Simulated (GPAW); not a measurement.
# X-ray absorption near the Mo L₃ edge of MoSe₂ in polarised light

MoSe₂, trigonal, space group R3m (No. 160); a = 3.292 Å and c = 19.392 Å. The nearest neighbours of the Mo atom in question are six Se at 2.49 Å. The Mo L₃ edge was computed with LDA in GPAW, from dipole transitions into the empty bands. One of the 9 atoms of the repeated cell carries a full core hole. Each line is drawn as a Gaussian of 1.78 eV full width that widens to 3.5 eV at 25 eV.

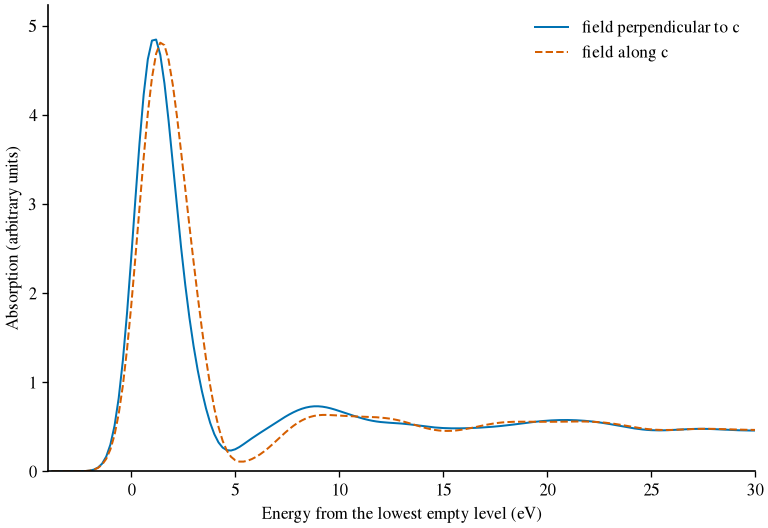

The highest maximum belongs to the field perpendicular to c, at 1.1 eV; the curve for the field along c peaks at 1.5 eV with 99 % of that height. The L₂ edge, which follows at higher energy, isn't included. The cell is small for a core hole: its images are 5.7 Å away. MoSe₂ normally takes another structure (P6₃/mmc).

Measured cost of the runs behind these results (GPAW, LDA, MoSe2, cutoff 430 eV), all on 4 MPI ranks of Arm Neoverse V1, shared host:

| run | atoms | k-mesh | spectrum's k-mesh | empty bands | core hole | wall time |
| --- | --- | --- | --- | --- | --- | --- |
| SCF | 3 | 9×9×9 | – | – | – | 1.8 min |
| core-level spectrum | 9 | 4×4×3 | 5×5×4 | 126 | FCH | 3.6 min |
